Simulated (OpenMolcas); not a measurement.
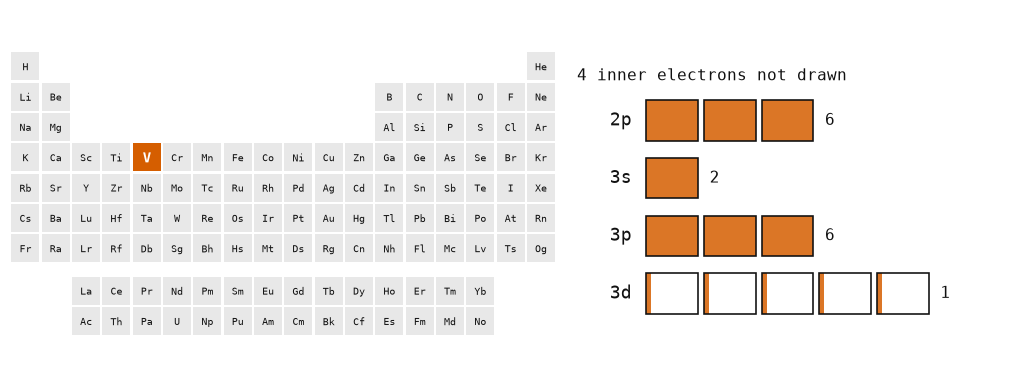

*Left, the place of vanadium in the periodic table; right, the outer shells of the leading configuration of the lowest level: a box for each of the 2l + 1 orbitals, shaded by the share of the shell that is filled, with the electron count at the right.*

# Run report: V⁴⁺, multiconfigurational calculation

V⁴⁺, among 3 point charges of −2.4 e at 1.87 Å, trigonal planar (D3h), whose field is part of the energies. Computed at this level: state-averaged CASSCF, active space 1 electron in the shell 3d, basis ANO-RCC-VDZP, DKH2 scalar Hamiltonian, spin-orbit coupling by RASSI with atomic mean-field integrals (OpenMolcas).

Input:
```
&GATEWAY
Coord
1

V 0.0 0.0 0.0
Basis=ANO-RCC-VDZP
Group=NoSym
NoMove
AngMom=0.0 0.0 0.0
AMFI
XField
3 Angstrom 0
1.870000 0.000000 0.000000 -2.400000
-0.935000 1.619468 0.000000 -2.400000
-0.935000 -1.619468 0.000000 -2.400000
&SEWARD
&RASSCF
FileOrb=start.orb
Symmetry=1
Spin=2
nActEl=1 0 0
Inactive=9
Ras2=5
CIRoot=5 5 1
SDav=5
CIMx=300
Iter=120 100
PrWF=0.3
OrbListing=Nothing
MaxOrb=0
>>> COPY $Project.JobIph JOB001
&RASSI
NrOfJobIphs=1 5
1 2 3 4 5
IphNames
JOB001
EJob
SpinOrbit
DIPRint=1.0
SOCoupling=1000.0
Subsets=2
Property=9
'ANGMOM' 1 'ANGMOM' 2 'ANGMOM' 3 'MLTPL  1' 1 'MLTPL  1' 2 'MLTPL  1' 3
'AMFI' 1 'AMFI' 2 'AMFI' 3
SOProperty=3
'ANGMOM' 1 'ANGMOM' 2 'ANGMOM' 3
```

The file start.orb holds starting orbitals from an earlier step. A driver script formed the levels outside the program, from RASSI's spin-orbit matrix and the active-space energies, averaged over the components of each term or state.

Run as:
```bash
OMP_NUM_THREADS=1 MOLCAS_MEM=1689 MOLCAS_PROJECT=a pymolcas a.inp > a.log  # once for each step of the input, in one work folder
```

Output (extracts):
```
--- SEWARD ---
Basis set label: V.ANO-RCC...5S4P2D1F.

      Electronic valence basis set:
      ------------------
      Associated Effective Charge  23.000000 au
      Associated Actual Charge     23.000000 au
      Nuclear Model: Point charge

      Shell  nPrim  nBasis  Cartesian Spherical Contaminant
         s      21       5        X
         p      15       4        X
         d      10       2                 X
         f       6       1                 X
                  Relativistic Douglas-Kroll-Hess integrals:
                    - DKH order of Hamiltonian: 2
                    - DKH order of Properties : 0
                  Atomic mean-field integrals
--- RASSCF ---
Wave function specifications:
      -----------------------------

      Number of closed shell electrons          18
      Number of electrons in active shells       1
      Max number of holes in RAS1 space          0
      Max nr of electrons in RAS3 space          0
      Number of inactive orbitals                9
      Number of active orbitals                  5
      Number of secondary orbitals              20
      Spin quantum number                      0.5
      State symmetry                             1
Orbital specifications:
      -----------------------

      Symmetry species                           1
                                                 a
      Frozen orbitals                            0
      Inactive orbitals                          9
      Active orbitals                            5
      RAS1 orbitals                              0
      RAS2 orbitals                              5
      RAS3 orbitals                              0
      Secondary orbitals                        20
      Deleted orbitals                           0
      Number of basis functions                 34
      Number of CSFs                             5
      Number of root(s) required                 5
      Iter CI   SX   CI       RASSCF       Energy    max ROT     max BLB   max BLB  Level Ln srch  Step   QN
          iter iter root      energy       change     param      element    value   shift minimum  type update
 Nr of preliminary CI iterations:   1
        1   1    9    0  -952.56585665    0.00E+00  -3.18E-01*   7  20 1 -5.55E-01*  0.15   0.00    SX    NO
        2   1    8    0  -952.84146619   -2.76E-01* -2.15E-02    9  22 1  7.58E-02*  0.28   0.00    SX    NO
        3   1    7    0  -952.84358822   -2.12E-03* -6.69E-03    7  17 1  6.09E-03*  0.26   0.00    SX    NO
        4   1    6    0  -952.84364201   -5.38E-05*  2.11E-03    9  22 1  2.03E-03*  0.27   0.00    SX    NO
        5   1    6    0  -952.84364533   -3.32E-06* -1.03E-03    7  14 1  7.17E-04*  0.27   1.08    QN   YES
        6   1    5    0  -952.84364583   -5.08E-07*  4.72E-04    9  22 1 -2.50E-04*  0.27   0.91    QN   YES
        7   1    5    0  -952.84364589   -5.09E-08* -6.57E-05    7  17 1 -4.77E-05   0.27   0.91    QN   YES
        8   1    4    0  -952.84364589   -2.66E-09  -4.58E-06    9  22 1 -7.88E-06   0.27   1.10    QN   YES
      Convergence after  8 iterations
        9   1    4    0  -952.84364589   -6.22E-11  -4.58E-06    9  22 1 -9.84E-07   0.27   1.10    QN   YES
      Natural orbitals and occupation numbers for root  1
      sym 1:   0.000000   0.000000   1.000000   0.000000   0.000000
      Natural orbitals and occupation numbers for root  2
      sym 1:   0.000000   1.000000  -0.000000   0.000000   0.000000
      Natural orbitals and occupation numbers for root  3
      sym 1:   0.000000   0.000000  -0.000000   1.000000   0.000000
::    RASSCF root number  1 Total energy:   -952.87125304
::    RASSCF root number  2 Total energy:   -952.86172811
::    RASSCF root number  3 Total energy:   -952.86172811
::    RASSCF root number  4 Total energy:   -952.81176009
::    RASSCF root number  5 Total energy:   -952.81176008
--- RASSI ---
SPIN-FREE ENERGIES:
  (Shifted by EMIN (a.u.) =       -952.8712530449)

 SF State       Relative EMIN(au)   Rel lowest level(eV)    D:o, cm**(-1)      L_eff

     1             0.0000000000        0.0000000000              0.0000         2.0
     2             0.0095249348        0.2591866795           2090.4816         2.0
     3             0.0095249379        0.2591867655           2090.4822         2.0
     4             0.0594929503        1.6188856503          13057.1933         2.0
     5             0.0594929614        1.6188859508          13057.1958         2.0
     Dipole printing threshold changed to   1.00000000E+00

++ Dipole transition strengths (spin-free states):
   -----------------------------------------------
     for osc. strength at least  1.00000000E+00

  ( Max oscillator strength is only    2.0218107945917083E-006 )
--
Eigenvalues of complex Hamiltonian:
   -----------------------------------
  (Shifted by EMIN (a.u.) =       -952.8712530449)

 SO State       Relative EMIN(au)   Rel lowest level(eV)    D:o, cm**(-1)     J-value

     1            -0.0001827155        0.0000000000              0.0000         2.0
     2            -0.0001827155        0.0000000000              0.0000         2.0
     3             0.0091748562        0.2546324996           2053.7496         2.0
     4             0.0091748562        0.2546324996           2053.7496         2.0
     5             0.0100334845        0.2779969643           2242.1967         1.9
     6             0.0100334845        0.2779969643           2242.1967         1.9
     7             0.0584275866        1.5948675687          12863.4744         1.2
     8             0.0584275866        1.5948675687          12863.4744         1.2
     9             0.0605825727        1.6535077296          13336.4392         1.2
    10             0.0605825727        1.6535077296          13336.4392         1.2
Weights of the five most important spin-orbit-free states for each spin-orbit state.

 SO State  Total energy (au)           Spin-free states, spin, and weights
 -------------------------------------------------------------------------------------------------------
    1        -0.000183       1 0.5  0.9805    2 0.5  0.0098    3 0.5  0.0098    4 0.5  0.0000    5 0.5  0.0000
    2        -0.000183       1 0.5  0.9805    2 0.5  0.0098    3 0.5  0.0098    4 0.5  0.0000    5 0.5  0.0000
    3         0.009175       2 0.5  0.4902    3 0.5  0.4902    1 0.5  0.0195    4 0.5  0.0000    5 0.5  0.0000
    4         0.009175       2 0.5  0.4902    3 0.5  0.4902    1 0.5  0.0195    4 0.5  0.0000    5 0.5  0.0000
    5         0.010033       3 0.5  0.4998    2 0.5  0.4997    4 0.5  0.0003    5 0.5  0.0003    1 0.5  0.0000
    6         0.010033       3 0.5  0.4998    2 0.5  0.4997    4 0.5  0.0003    5 0.5  0.0003    1 0.5  0.0000
    7         0.058428       4 0.5  0.4998    5 0.5  0.4997    3 0.5  0.0003    2 0.5  0.0003    1 0.5  0.0000
    8         0.058428       4 0.5  0.4998    5 0.5  0.4997    3 0.5  0.0003    2 0.5  0.0003    1 0.5  0.0000
    9         0.060583       5 0.5  0.5000    4 0.5  0.5000    3 0.5  0.0000    2 0.5  0.0000    1 0.5  0.0000
   10         0.060583       5 0.5  0.5000    4 0.5  0.5000    3 0.5  0.0000    2 0.5  0.0000    1 0.5  0.0000
 -------------------------------------------------------------------------------------------------------
```

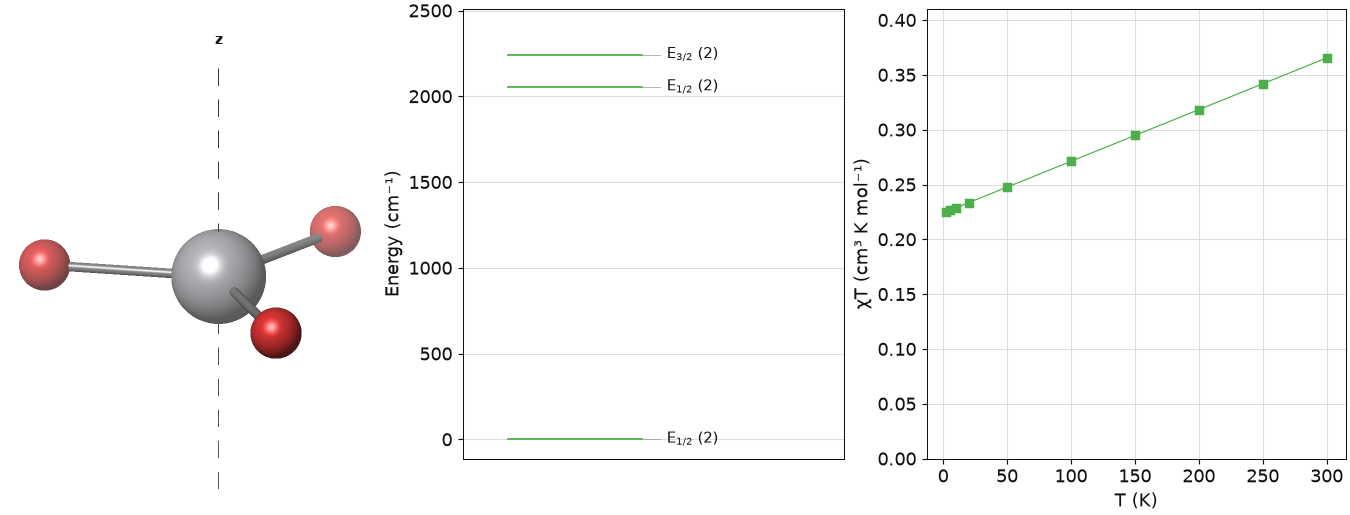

*V⁴⁺ (3d) among 3 point charges of −2.4 e at 1.87 Å, arranged as: trigonal planar (D3h), with its levels and susceptibility. Labels give the representation in O, Td, D4 or D3 as the site allows (double group for half-integer spin) where it could be assigned and, in brackets, the degeneracy; spin-free states, where drawn, share the zero of the spin-orbit levels. Powder susceptibility by Van Vleck's formula.*

The ground level is E₁/₂, a Kramers doublet, 100 % from states of spin multiplicity 2. Its principal g values are 1.29, 1.29 and 1.96. The next level lies at 2,050 cm⁻¹ (E₁/₂). χT is 0.225 cm³ K mol⁻¹ at 2 K and 0.366 at 300 K, an effective moment of 1.71 μB.

Summary:

- outcome: converged
- energy of the lowest spin-free term: −952.87125 hartree
- energy of the lowest spin-orbit level: −952.87144 hartree
- largest spread among components of a term: 0.0 cm⁻¹
- hardware: 1 thread of Arm Neoverse N1, 98 GiB of memory available, shared host
- wall time: 2.4 s

Notes:

Limits: point charges lack covalency, field too small at true ligand charges.
